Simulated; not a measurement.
**Ti: 5 runs along one coordinate**

System: Ti (1 atom in the cell).
Method: DFT LDA, scalar-relativistic, plane waves, PAW, PAW set soft_1, no spin polarisation.

The 5 runs differ only in the geometry, by a strain of the cell at fixed fractional positions. Against run 3, the strain is εxx = η. The structure derives from an entry of the Crystallography Open Database.

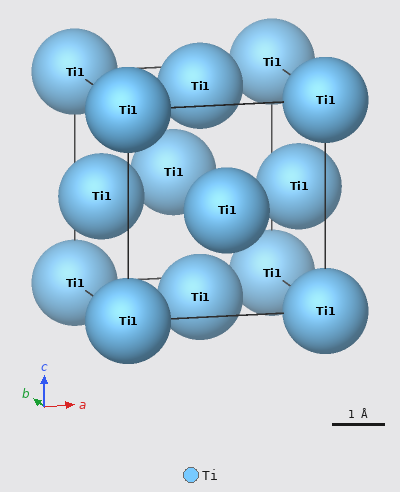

Figure 1. The structure of run 3 (spheres-only view of the cell 4 times as large as that of the calculation, set on its symmetry axes, seen slightly off an axis; atoms are numbered from 1 in the order of the input).

## Input of run 3
```yaml
crystal:
  lattice:
    - [0.0, 2.0705527208, 2.0005340298]
    - [1.9655246843, 0.0, 2.0005340298]
    - [1.9655246843, 2.0705527208, 0.0]
  atoms:
    - { symbol: Ti, position: [0.0, 0.0, 0.0] }
basis:
  ecutwfc: 520.0
kpoints:
  mp_grid: { grid: [20, 20, 20] }
hamiltonian:
  xc: lda
  pseudopotentials: { kind: paw, paw: { folder: soft_1 } }
scf:
  occupations: { method: gaussian, width: 0.15 }
output:
  forces: true
  stress: true
  eigenvalues: true
```

Command:
```bash
dft run input.yaml --threads 1 --pin off --max-ram 2048MiB --backend cpu --events-out ev --progress --plain --runs-dir out
```

Lattice vectors (Å) and fractional positions of run 3:
```
   0.000000    2.070553    2.000534
   1.965525    0.000000    2.000534
   1.965525    2.070553    0.000000
Ti  0.000000  0.000000  0.000000
```

Run 4 differs from it as follows:
```diff
-    - [1.9655246843, 0.0, 2.0005340298]
-    - [1.9655246843, 2.0705527208, 0.0]
+    - [2.0355433753, 0.0, 2.0005340298]
+    - [2.0355433753, 2.0705527208, 0.0]
```

## Results, with one run withheld

| run | strain parameter η (%) | free energy per atom, from the lowest run given (meV) | pressure (GPa) |
| --- | --- | --- | --- |
| 1 | −3.5623 | 4.66 | 2.48 |
| 2 | −1.7812 | 0.03 | 0.20 |
| 3 | 0.0000 | 0.00 | −1.92 |
| 4 | 3.5623 | ? | ? |
| 5 | 5.3435 | 24.85 | −7.39 |

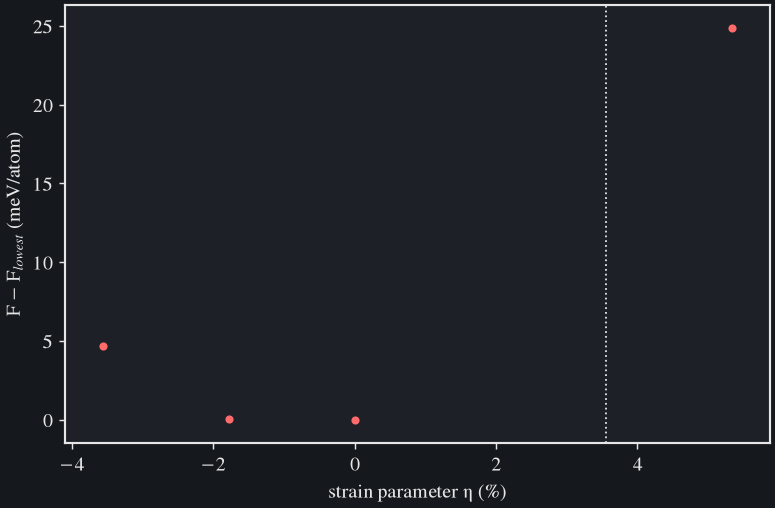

Figure 2. Free energy per atom of the runs given; the dotted line marks run 4.

What should run 4 give?

A quadratic polynomial in the coordinate, fitted to the 4 runs given, misses them by at most 0.11 meV per atom. With x = η − 0.0000, it reads F = −0.073518 + 1.0764 x + 0.6717 x² (meV per atom). At run 4 it gives 12.28 meV per atom, and the run itself gives 12.64. The fit has its minimum at η = −0.8013 %.

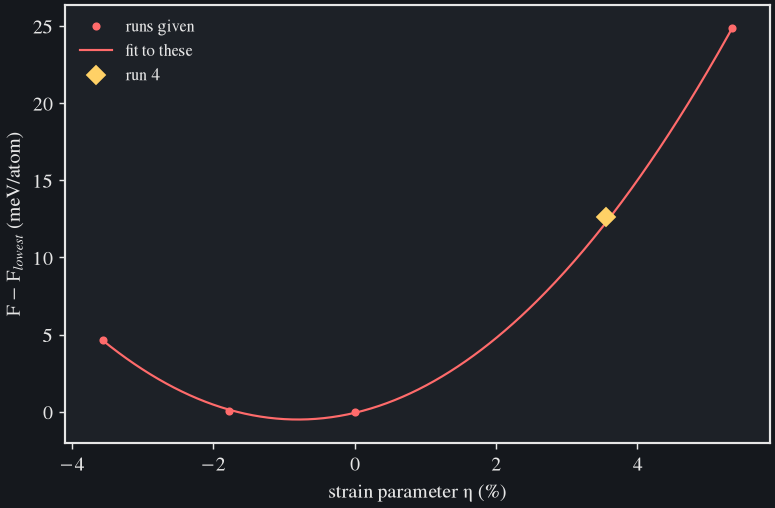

Figure 3. The fit and the withheld run.

## Output, shortened to warnings, some set-up lines, iterations and results (run 4)
```
Warning: [file] the record states the generating functional pbe (its physics header spells it `PBE`), which answers neither for hamiltonian.xc's functional nor for the lda family's — results may be inconsistent (PPs are generated against a specific XC)
Basis set: ecut = 520 eV, 459 PW (Γ)
Symmetry: 8 space group operations
k-points: 1166 of 8000
Initial density: superposition of atomic densities (chi_scale 0.1, normalization cell)
[...]
SCF iter   1: F=—  HF=-2450.443734 eV  |F-HF|=—  |Δ(HF+E_count)|=         —  Δρ=5.85e-2  dr2=5.76e-1  ethr=3.10e-3  ⟨swp⟩=4.5  Hψ=61748  notcnv=0
SCF iter   2: F=—  HF=-2450.267673 eV  |F-HF|=—  |Δ(HF+E_count)|=   1.76e-1  Δρ=1.83e-2  dr2=3.55e-2  ethr=3.10e-3  ⟨swp⟩=2.9  Hψ=32505  notcnv=0  defer=14
SCF iter   3: F=—  HF=-2450.251971 eV  |F-HF|=—  |Δ(HF+E_count)|=   1.57e-2  Δρ=5.21e-3  dr2=2.01e-3  ethr=2.96e-4  ⟨swp⟩=2.0  Hψ=21195  notcnv=0  defer=14
SCF iter   4: F=—  HF=-2450.250950 eV  |F-HF|=—  |Δ(HF+E_count)|=   1.02e-3  Δρ=6.48e-4  dr2=4.74e-5  ethr=1.67e-5  ⟨swp⟩=2.0  Hψ=17896  notcnv=0  defer=14
SCF iter   5: F=—  HF=-2450.250937 eV  |F-HF|=—  |Δ(HF+E_count)|=   1.31e-5  Δρ=4.92e-5  dr2=2.79e-7  ethr=3.95e-7  ⟨swp⟩=2.4  Hψ=18266  notcnv=0  defer=14
SCF iter   6: F=-2450.250937 eV  HF=-2450.250937 eV  |F-HF|=1.41e-9  |Δ(HF+E_count)|=   1.67e-8  Δρ=2.81e-6  dr2=1.10e-9  ethr=8.33e-10  ⟨swp⟩=5.0  Hψ=54046  notcnv=0
SCF 1 converged in 6 iterations: F = -2450.250937 eV  dr2 = 1.10e-9
SCF converged after 6 iterations
Free energy (F): -2450.250937 eV
Harris-Foulkes:  -2450.250937 eV  (|F-HF|=1.41e-9)
Internal energy: -2450.231574 eV  (E = F + TS)
E sigma→0 (E₀):  -2450.241255 eV
Entropy (-TS):   -0.019363 eV (-19.363 meV/atom)
Fermi energy:    13.328849 eV
--- Per-component energies (eV) ---
  E_band       = -153.214462
  E_kinetic    = 281.691818
  E_local      = -861.066452  (includes V_loc(G=0)·N_el)
  E_nonlocal   = 64.989150
  E_hartree    = 340.671484
  E_xc         = -115.125179
  E_vxc        = -145.035350  (∫ρ·V_xc dr)
  E_paw        = -994.002708  (= ΣΔE_a)
  E_vpaw       = -175.137705  (= ΣTr[D̂ρ^β])
  E_aug_tail   = -0.000029  (compensation charges beyond the density's cutoff)
  E_ewald      = -1167.715609
  E_core_change = 0.325951  (= ΣΔE_core)
  E_smearing   = -0.019363  (= −TS)
  E_closure    = 0.000000  (closes the sum)
  Σ components = -2450.250937   (vs F -2450.250937, Δ=0.00e0)
--- Forces (eV/Å), atoms counted from 1 ---
  atom   1  Ti     0.00000000     0.00000000    -0.00000000
  max |Σ_I F_I| component: 4.93e-32 eV/Å
--- Stress (GPa, compression-positive) ---
       -5.706984      -0.000000       0.000000
       -0.000000      -6.266937       0.000000
        0.000000       0.000000      -5.140237
  P = ⅓ Tr σ = -5.7047 GPa (-57.047 kbar)
```

The program warns: the PAW datasets were made with another functional.

Cost: 5 timed runs behind this (LDA single point) took 2.6 to 5.2 s of wall time each (median 5 s), on one thread of AMD EPYC 9R45 (Zen 5). The hosts were shared with other jobs. The program was a development build.
